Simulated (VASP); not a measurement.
# Gap of Cu2O (Cuprite), level by level, part 2 of 2

Which functional reproduces the measured band gap of Cu2O (Cuprite), and what does it cost? The start is a cell from a database of measured crystal structures.

VASP 6.6.1, plane waves and PAW; the level of theory is named at each step.

So far, least gap on mesh and path (eV): step 2 (bands, level LDA) 0.545; step 6 (bands, level TB-mBJ) 0.800; step 7 (bands, level BLYP) 0.668; step 8 (bands, level AM05) 0.515; step 10 (bands, level HSE06) 2.05.

The database entry behind the starting cell differs from later determinations by our own check (0.1 to 0.3 % short, probably kX units), so it need not match the best structure at ambient conditions.

**11. Dielectric constant for the exchange share**

This step: PBE; plane waves and PAW (Cu, O) (VASP 6.6.1).

The share of exact exchange of the next level is the inverse of the dielectric constant, which this PBE response run supplies.

INCAR

```
SYSTEM = Cu2O
PREC = Accurate
ENCUT = 520
EDIFF = 1E-08
NELM = 100
ISMEAR = 0
SIGMA = 0.01
LREAL = .FALSE.
ALGO = Normal
GGA = PE
NBANDS = 34
LASPH = .TRUE.
LORBIT = 11
LWAVE = .FALSE.
LCHARG = .FALSE.
KPAR = 8
LEPSILON = .TRUE.
```

POSCAR

```
Cu2O
1.0
    4.2600000000      0.0000000000      0.0000000000
    0.0000000000      4.2600000000      0.0000000000
    0.0000000000      0.0000000000      4.2600000000
Cu O
4 2
Direct
    0.2500000000      0.2500000000      0.2500000000
    0.2500000000      0.7500000000      0.7500000000
    0.7500000000      0.7500000000      0.2500000000
    0.7500000000      0.2500000000      0.7500000000
    0.0000000000      0.0000000000      0.0000000000
    0.5000000000      0.5000000000      0.5000000000
```

KPOINTS

```
Automatic mesh
0
Gamma
10 10 10
0 0 0
```

PAW data sets: Cu and O (PBE family, release 64).

Command:

```sh
> mpirun -np 8 vasp_std
```

Elapsed: 7.3 min, on 8 MPI ranks of Intel Xeon Platinum 8488C (Sapphire Rapids), shared host; peak memory 6.2 GiB; 48 min of CPU time.

Energies printed during the response cycles are not total energies of the cell. With a direct gap this small, the dielectric response converges slowly with the mesh, so tensor and charges are uncertain; a mesh that holds the point of the least gap tends to give too large a tensor. At this level the cell is under a pressure of 4.0 GPa, so at these settings it is away from equilibrium.

This step gave:

```yaml
bands: 34
irreducible_k_points: 56
fermi_energy: 4.882 eV
pressure: 4.016 GPa
gap_on_the_k_mesh: 0.5388 eV
least_direct_gap_on_the_k_mesh: 0.5388 eV
```

Electronic dielectric tensor with local fields:

```
9.05 0.00 0.00
0.00 9.05 0.00
0.00 0.00 9.05
```

Born effective charge (e), principal values of the symmetric part by kind of site:

```csv
atom,atoms with these values,low,middle,high,mean
Cu1,4,0.42,0.42,1.64,0.83
O5,2,-1.66,-1.66,-1.66,-1.66
```

In full for O5:

```
-1.66  0.00  0.00
 0.00 -1.66  0.00
 0.00  0.00 -1.66
```

The Born charges sum to zero; the printed set may have that rule imposed, so this is no test.

**12. Bands with r2SCAN-EpsX, ε∞ used 9.052**

This step: r2SCAN-EpsX, exact-exchange share 1/9.052; plane waves and PAW (Cu, O) (VASP 6.6.1).

Here the share of exact exchange is set to the inverse of the computed dielectric constant, since screening weakens exchange.

INCAR

```
SYSTEM = Cu2O
PREC = Accurate
ENCUT = 520
EDIFF = 1E-06
NELM = 100
ISMEAR = 0
SIGMA = 0.02
LREAL = .FALSE.
ALGO = Normal
LHFCALC = .TRUE.
AEXX = 0.11
METAGGA = R2SCAN
LASPH = .TRUE.
NBANDS = 34
PRECFOCK = Fast
HFRCUT = -1
LORBIT = 11
LWAVE = .FALSE.
LCHARG = .FALSE.
KPAR = 2
```

POSCAR is that of step 11.

KPOINTS

```
Automatic mesh
0
Gamma
3 3 3
0 0 0
```

KPOINTS_OPT

```
Line mode
6
Line-mode
Reciprocal
  0.00000000   0.00000000   0.00000000 GAMMA
  0.00000000   0.50000000   0.00000000 X

  0.00000000   0.50000000   0.00000000 X
  0.50000000   0.50000000   0.00000000 M

  0.50000000   0.50000000   0.00000000 M
  0.00000000   0.00000000   0.00000000 GAMMA

  0.00000000   0.00000000   0.00000000 GAMMA
  0.50000000   0.50000000   0.50000000 R

  0.50000000   0.50000000   0.50000000 R
  0.00000000   0.50000000   0.00000000 X

  0.50000000   0.50000000   0.00000000 M
  0.50000000   0.50000000   0.50000000 R
```

Command:

```sh
> mpirun -np 8 vasp_std
```

Wall time 11 min (8 MPI ranks); peak memory 1.4 GiB; 82 min of CPU time.

The k-mesh is coarse for unscreened exact exchange, which converges slowly with it. The share of exact exchange rests on that dielectric constant; a constant that is too large makes it too small.

Electronic bands along the path, in eV, zero at the valence-band top; v1 is the highest filled band, c1 the lowest empty one:

```csv
point,v4,v3,v2,v1,c1,c2,c3,c4
Γ,-1.95,0.00,0.00,0.00,1.74,2.36,2.36,9.68
X,-1.51,-1.51,-0.35,-0.35,3.53,3.53,5.46,5.46
M,-1.53,-1.53,-0.68,-0.68,3.13,3.13,5.21,5.21
Γ,-1.95,0.00,0.00,0.00,1.74,2.36,2.36,9.68
R,-0.92,-0.67,-0.67,-0.67,3.63,3.63,3.63,6.40
X,-1.51,-1.51,-0.35,-0.35,3.53,3.53,5.46,5.46
jump to M,-1.53,-1.53,-0.68,-0.68,3.13,3.13,5.21,5.21
R,-0.92,-0.67,-0.67,-0.67,3.63,3.63,3.63,6.40
```

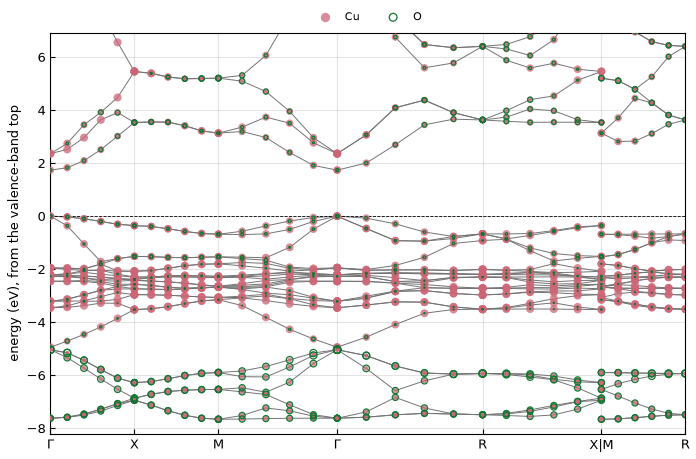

Electronic bands along the path; dots are coloured as in the legend, and their area grows with the weight.

The gap is 1.74 eV, direct at Γ. Against LDA that is +1.19 eV; this run took 18 times the core time, on fewer points of the path. The direct gap lies -0.43 eV from the measured 2.17 eV.

**13. Bands with r2SCAN0**

This step: r2SCAN0; plane waves and PAW (Cu, O) (VASP 6.6.1).

r2SCAN0 replaces a quarter of the r2SCAN exchange by unscreened exact exchange. A prediction first. If the gap is linear in the share of exact exchange, r2SCAN (0.77 eV at 0) and r2SCAN-EpsX (1.74 eV at 0.110) give a slope of 8.82 eV per unit share, so a share of 0.250 should give 2.97 eV.

Edit INCAR of step 12 so:

```diff
@@ -10,3 +10,3 @@
 LHFCALC = .TRUE.
-AEXX = 0.11
+AEXX = 0.25
 METAGGA = R2SCAN
```

POSCAR is that of step 12.

KPOINTS is that of step 12.

KPOINTS_OPT is that of step 12.

Command:

```sh
> mpirun -np 8 vasp_std
```

Run time: 9.5 min. Hardware: 8 MPI ranks; peak memory 1.4 GiB; 73 min of CPU time.

Electronic bands along the path, in eV, zero at the valence-band top; v1 is the highest filled band, c1 the lowest empty one:

```csv
point,v4,v3,v2,v1,c1,c2,c3,c4
Γ,-2.33,0.00,0.00,0.00,3.01,3.50,3.50,11.24
X,-1.79,-1.79,-0.32,-0.32,4.85,4.85,6.68,6.68
M,-1.81,-1.81,-0.70,-0.70,4.37,4.37,6.55,6.55
Γ,-2.33,0.00,0.00,0.00,3.01,3.50,3.50,11.24
R,-0.90,-0.75,-0.75,-0.75,4.81,4.81,4.81,7.89
X,-1.79,-1.79,-0.32,-0.32,4.85,4.85,6.68,6.68
jump to M,-1.81,-1.81,-0.70,-0.70,4.37,4.37,6.55,6.55
R,-0.90,-0.75,-0.75,-0.75,4.81,4.81,4.81,7.89
```

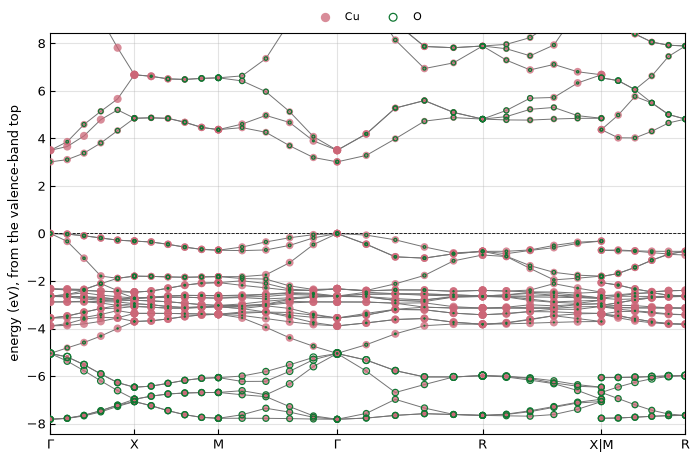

Electronic bands along the path; dots are coloured as in the legend, and their area grows with the weight.

The gap is 3.01 eV, direct at Γ. Against LDA that is +2.47 eV; this run took 15 times the core time, on fewer points of the path. The direct gap lies +0.84 eV from the measured 2.17 eV. The straight line predicted 2.97 eV, which is -0.04 eV off.

**14. The ladder as a table**

This step: ladder of functionals on one cell; plane waves and PAW (VASP 6.6.1).

This step runs nothing: it gathers the runs above.

A gap of 0 means none; cost is the wall time of each run, as given at its step, times its ranks, without the set-up around it. Results by level, by row:

```csv
level,gap (eV),least direct gap (eV),pressure (GPa),cost (core minutes)
LDA,0.545,0.546,-6.79,5.08
PBEsol,0.504,0.504,-2.07,5.75
PBE,0.539,0.539,4.43,5.33
r2SCAN,0.766,0.766,0.27,14.9
TB-mBJ,0.8,0.8,-,11.5
BLYP,0.668,0.669,10.05,6.67
AM05,0.515,0.515,-1.56,5.87
HSE06,2.053,2.053,-,104
r2SCAN-EpsX,1.737,1.737,-,90.3
r2SCAN0,3.014,3.014,-,75.7
```

**15. Results**

```
gap, LDA         : 0.545 eV
gap, PBEsol      : 0.504 eV
gap, PBE         : 0.539 eV
gap, r2SCAN      : 0.766 eV
gap, TB-mBJ      : 0.800 eV
gap, BLYP        : 0.668 eV
gap, AM05        : 0.515 eV
gap, HSE06       : 2.05 eV
gap, r2SCAN-EpsX : 1.74 eV
gap, r2SCAN0     : 3.01 eV
```

**Reading.** For Cu2O (Cuprite) the functional decides between a gap of 0.504 eV (PBEsol) and 3.01 eV (r2SCAN0), while across these levels the cost spans a factor of 20. The cheapest level whose direct gap lies within 0.15 eV of experiment (a bound picked here) is HSE06, at 104 core minutes. HSE06 moves the gap by +1.51 eV from PBE, at about 19 times the core time, though on fewer points of the path. On r2SCAN the gap grows with the share of exact exchange: 0.77 eV at none, 1.74 eV at 0.11, 3.01 eV at 0.25. TB-mBJ lands -1.25 eV from HSE06 at 11 % of its cost. All levels use one geometry and one mesh, kept coarse to afford the hybrids, so no gap here is fully converged. Costs come from a shared host, and the hybrids use PRECFOCK = Fast. These are single-particle gaps of a static lattice, without excitons or temperature.

Calculation against experiment:

```
                  quantity  measured           PBEsol              PBE           r2SCAN           TB-mBJ            HSE06      r2SCAN-EpsX          r2SCAN0
band gap (direct gap) (eV)      2.17  0.50 (-1.67 eV)  0.54 (-1.63 eV)  0.77 (-1.40 eV)  0.80 (-1.37 eV)  2.05 (-0.12 eV)  1.74 (-0.43 eV)  3.01 (+0.84 eV)
```

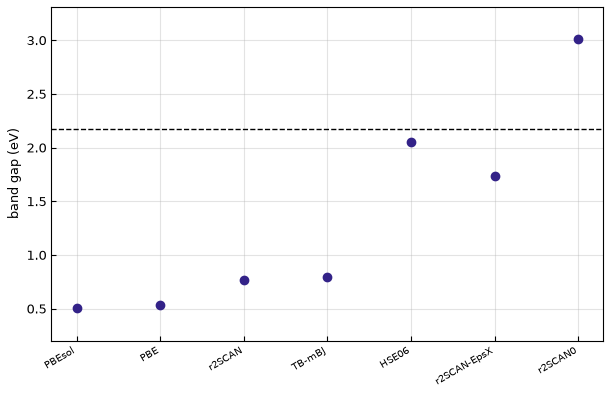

The band gap by level; the dashed line is the measured value.

Measured values from arxiv:2103.03167 (2021).

Verdict: For the band gap, of the levels listed nearest comes HSE06 (-0.12 eV, good agreement) and farthest PBEsol (-1.67 eV, a clear miss). Zero-point and thermal motion shift the measured gap.

[Lines on the potential files, build, host, timing and source positions are cut from VASP's logs without a mark.]

[Logs are printed without paths, hosts, clocks, repeated set-up lines and the standing remarks that a program may print on its own settings, such as how far it seeks lower states.]

[Hosts, paths, dates, database ids (printed as entryN), source tags and the programs' standing remarks are cut or masked in the printed files.]

[A measured line is paired with the nearest computed mode of its activity, which favours agreement.]

[In band tables of VASP the shares of atoms and orbitals are scaled to a sum of 1 inside the atoms' spheres.]
